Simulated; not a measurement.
# Run report: SnSe, field-gradient calculation

- system: SnSe (I4/mmm, 2 atoms in the cell)
- method: DFT, PBE, PAW with the program's default frozen-core files, scalar-relativistic, no spin polarisation

The structure derives from an entry of the Crystallography Open Database. It belongs to a series of runs on one base structure; here: zz strain of -2 %, PAW files. Figures and captions count atoms from 1; the log counts them from 0 in places.

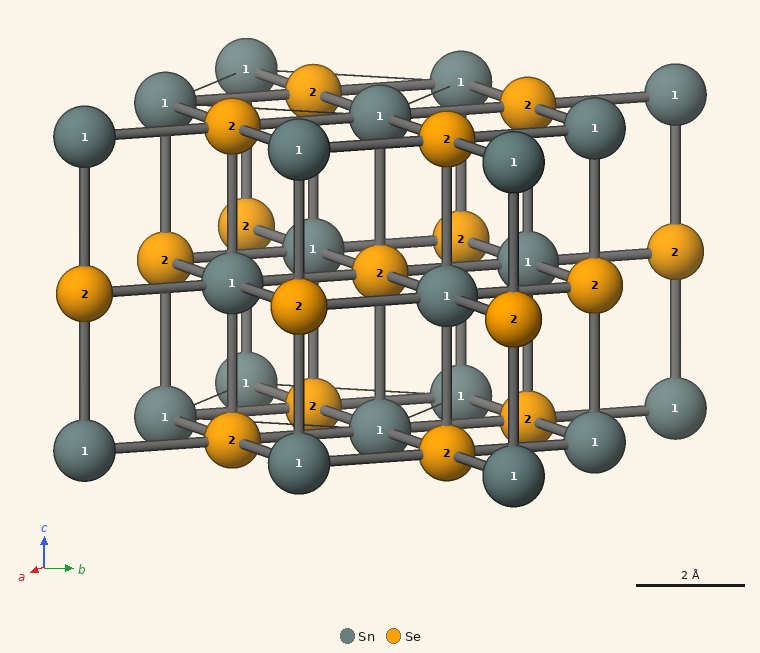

Figure 1. The input geometry (ball-and-stick view of the cell 2 times as large as that of the calculation, set on its symmetry axes, repeated 2 × 2 × 1, seen slightly off an axis; atoms are numbered from 1 in the order of the input). Near neighbours in the crystal (not all of them lie inside the picture): Sn has 6 Se at 2.95 to 3.01 Å; Se has 6 Sn at 2.95 to 3.01 Å.

## Input
```yaml
crystal:
  lattice:
    - [0.0, 3.01, 2.9498]
    - [3.01, 0.0, 2.9498]
    - [3.01, 3.01, 0.0]
  atoms:
    - { symbol: Sn, position: [0.0, 0.0, 0.0] }
    - { symbol: Se, position: [0.5, 0.5, 0.5] }
kpoints:
  mp_grid: { grid: [9, 9, 9] }
scf:
  occupations: { method: fermi_dirac, width: 0.02 }
hamiltonian:
  xc: pbe
  pseudopotentials: { kind: paw }
output:
  forces: true
  stress: true
  eigenvalues: true
  efg: { contact_densities: true }
```

Hardware: 1 thread of Intel Xeon (Sapphire Rapids), 64 GiB of memory available, shared host.

Command:
```bash
dft run input.yaml --threads 1 --pin off --max-ram 3072MiB --backend cpu --events-out ev --progress --plain --runs-dir out
```

## Log
```
Sn: output.efg is read without spin–orbit coupling, which moves field gradients at and beside such atoms by some per cent and up to a factor of two; PAW files take it under magnetization.noncollinear and magnetization.spin_orbit
Engine: dft, x86_64-unknown-linux-gnu
Pseudopotentials: kind: paw
Pseudopotential: Sn, paw, valence charge 14, recommended cutoff 420 eV (normal), Sn.paw
Pseudopotential: Se, paw, valence charge 16, recommended cutoff 420 eV (normal), Se.paw
Functional definition: PBE
  parameter kappa = 0.804
  parameter beta = 0.06672455060314922
  exchange = pbe_x(kappa = kappa, mu = beta*pi^2/3)
  correlation = pbe_c(beta = beta)
Crystal: 2 atoms, lattice volume = 53.451 Å³
Basis set: ecut = 420 eV, 1041 PW (Γ), exchange–correlation on 60×60×60 points (8 copies of the dense FFT grid, shifted against one another)
Bands: 19, of which v1, the nominal top of the filled ones, is band 15 counted from 1 (14 counted from 0)
Symmetry: 16 space group operations
Space group: I4/mmm (ITA 139), of the structure as read, at distance tolerance 3.8e-5 Å
k-points: 75 of 729
Non-local potential: Sn, projectors of the file, l = 0: 2, l = 1: 2, l = 2: 2, l = 3: 2
Non-local potential: Se, projectors of the file, l = 0: 2, l = 1: 2, l = 2: 3, l = 3: 1
PAW form: soft (Blöchl's): semilocal exchange-correlation on the pseudo side does not see the compensation charge
PAW one-centre angular grid: Sn, 590 points (default); XC on 64 Gauss nodes
PAW one-centre angular grid: Se, 590 points (default); XC on 64 Gauss nodes
Initial density: superposition of atomic densities (neutral atoms: chi_scale 0, normalization atom), corrected by the library's trained network
Initial wavefunctions: pseudopotential atomic-orbital guess
Functional: x = pbe(κ = 0.804, μ = 0.2195149727645171), c = pbe(β = 0.06672455060314922)
SCF iter   1: F=—  HF=-11494.140644 eV  |F-HF|=—  |Δ(HF+E_count)|=         —  Δρ=5.41e-4  dr2=1.27e-4  ethr=1.77e-3  ⟨swp⟩=6.1  Hψ=7066  notcnv=0
preconditioner: auto → none  [insulator: Δε(μ)=0.512 eV  Ē_g=17.466 eV  σ=0.020 eV  W_gap=1.00  n_scr=14 (ndim 8)  ℏωp=22.7 eV  f_vac=0.014  D(μ)=0.00/eV (n_scr^D=0)  ε∞_Penn≈2.7]
SCF iter   2: F=—  HF=-11494.139699 eV  |F-HF|=—  |Δ(HF+E_count)|=   9.45e-4  Δρ=4.00e-4  dr2=4.86e-5  ethr=4.22e-7  ⟨swp⟩=2.8  Hψ=3390  notcnv=0
SCF iter   3: F=—  HF=-11494.139707 eV  |F-HF|=—  |Δ(HF+E_count)|=   7.78e-6  Δρ=2.01e-4  dr2=1.09e-5  ethr=1.62e-7  ⟨swp⟩=2.0  Hψ=2550  notcnv=0
SCF iter   4: F=—  HF=-11494.139729 eV  |F-HF|=—  |Δ(HF+E_count)|=   2.18e-5  Δρ=7.39e-5  dr2=2.89e-6  ethr=3.63e-8  ⟨swp⟩=2.0  Hψ=2550  notcnv=0
SCF iter   5: F=—  HF=-11494.139728 eV  |F-HF|=—  |Δ(HF+E_count)|=   1.47e-6  Δρ=3.99e-5  dr2=8.25e-7  ethr=9.63e-9  ⟨swp⟩=2.0  Hψ=1865  notcnv=0
SCF iter   6: F=-11494.139727 eV  HF=-11494.139727 eV  |F-HF|=1.76e-8  |Δ(HF+E_count)|=   6.50e-7  Δρ=5.19e-6  dr2=1.06e-8  ethr=3.33e-10  ⟨swp⟩=3.0  Hψ=6482  notcnv=0
SCF 1 converged in 6 iterations: F = -11494.139727 eV  dr2 = 1.06e-8
  greatest PAW one-centre occupation: 1.000 electrons in one spin orbital (limit 2), on the Se atom at site 1 (counted from 0), in its partial waves of l = 2
```

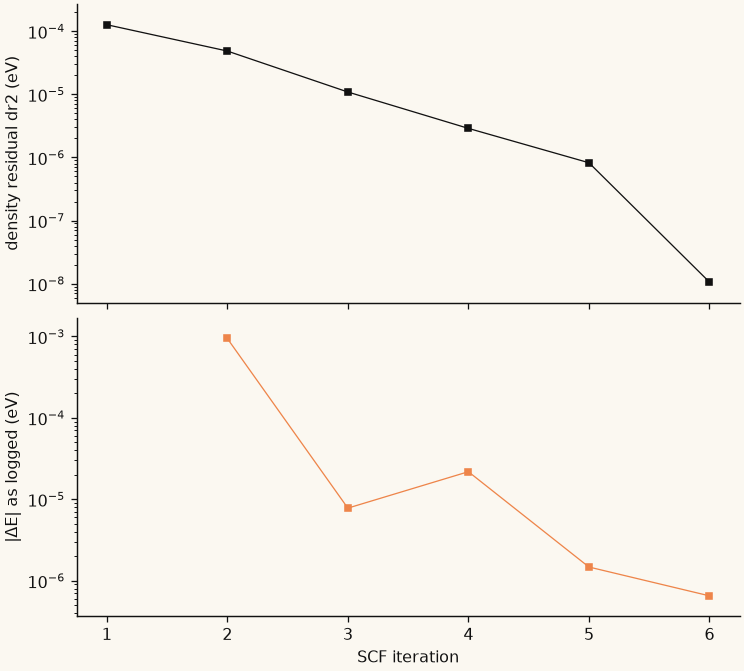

Figure 2. Convergence of the self-consistent field: density residual dr2 and size of the energy change against the SCF iteration. The residual falls at every step.

```
SCF converged after 6 iterations
Free energy (F): -11494.139727 eV
Harris-Foulkes:  -11494.139727 eV  (|F-HF|=1.76e-8)
Internal energy: -11494.139727 eV  (E = F + TS)
E sigma→0 (E₀):  -11494.139727 eV
Entropy (-TS):   -0.000000 eV (-0.000 meV/atom)
Fermi energy:    9.651304 eV
--- Per-component energies (eV) ---
  E_band       = -468.502886
  E_kinetic    = 303.800459
  E_local      = -3291.669651  (includes V_loc(G=0)·N_el)
  E_nonlocal   = -628.539603
  E_hartree    = 1736.763133
  E_xc         = -487.922054
  E_vxc        = -195.272068  (∫ρ·V_xc dr)
  E_paw        = -6043.915412  (= ΣΔE_a)
  E_vpaw       = -130.340201  (= ΣTr[D̂ρ^β])
  E_aug_tail   = -0.000606  (compensation charges beyond the density's cutoff)
  E_ewald      = -3082.655993
  E_smearing   = -0.000000  (= −TS)
  E_closure    = -0.000000  (closes the sum)
  Σ components = -11494.139727   (vs F -11494.139727, Δ=0.00e0)
--- Forces (eV/Å), atoms counted from 1 ---
  atom   1  Sn     0.00000000     0.00000000     0.00000000
  atom   2  Se    -0.00000000     0.00000000    -0.00000000
  max |Σ_I F_I| component: 1.74e-29 eV/Å
--- Stress (GPa, compression-positive) ---
        1.276480       0.000000       0.000000
        0.000000       1.276480       0.000000
        0.000000       0.000000       4.071617
  P = ⅓ Tr σ = 2.2082 GPa (22.082 kbar)
--- PAW observables at the nuclei: V_zz in 10²¹ V/m², potentials from the cell's mean, atoms counted from 1 ---
  atom   1  Sn V_zz =    -2.951051   η = 0.0000   by run symmetry: allowed
            electrostatic potential = -8171.821782 V   contact ρ = 1236485.489403 e/Å³
  atom   2  Se V_zz =    -0.317620   η = 0.0000   by run symmetry: allowed
            electrostatic potential = -4711.777834 V   contact ρ = 262889.762954 e/Å³
--- Band table (eV; the first three rows and the last of 75) ---
  k-point 0: bands = ["-38.3415", "-38.3397", "-38.3392", "-38.3392", "-38.3381", "-12.2307", "-12.2295", "-12.2256", "-12.2256", "-12.2218", "-4.6294", "4.3801", "6.9960", "7.1968", "7.1968", "13.6113", "13.6113", "14.1085", "15.1771"]
  k-point 1: bands = ["-38.3415", "-38.3397", "-38.3392", "-38.3392", "-38.3381", "-12.2301", "-12.2300", "-12.2251", "-12.2242", "-12.2223", "-4.5394", "3.8639", "7.0786", "7.2034", "7.5526", "12.9126", "13.0014", "13.4019", "15.2206"]
  k-point 2: bands = ["-38.3415", "-38.3397", "-38.3392", "-38.3392", "-38.3381", "-12.2324", "-12.2295", "-12.2255", "-12.2205", "-12.2200", "-4.2900", "2.8636", "7.1637", "7.2325", "8.2508", "11.7709", "11.9734", "12.2723", "15.4057"]
  k-point 74: bands = ["-38.3416", "-38.3397", "-38.3390", "-38.3390", "-38.3382", "-12.2536", "-12.2368", "-12.2217", "-12.2068", "-12.2063", "-3.3062", "3.0120", "3.8228", "5.7128", "5.9366", "12.5479", "14.2989", "14.4831", "15.5157"]
```

## Results in brief

- outcome: converged
- space group (tolerance 0.01 Å): I4/mmm (139)
- electrons treated: 30
- free energy: −11494.1397 eV
- Fermi energy: 9.651 eV
- pressure: 2.21 GPa
- field gradient V_zz (10²¹ V/m²): Sn −2.95, Se −0.32
- largest force (length of the vector): under 0.001 eV/Å
- wall time: 4.5 s
- peak memory: 0.47 GiB

## Notes

The program warns: the field gradients leave out spin–orbit coupling.
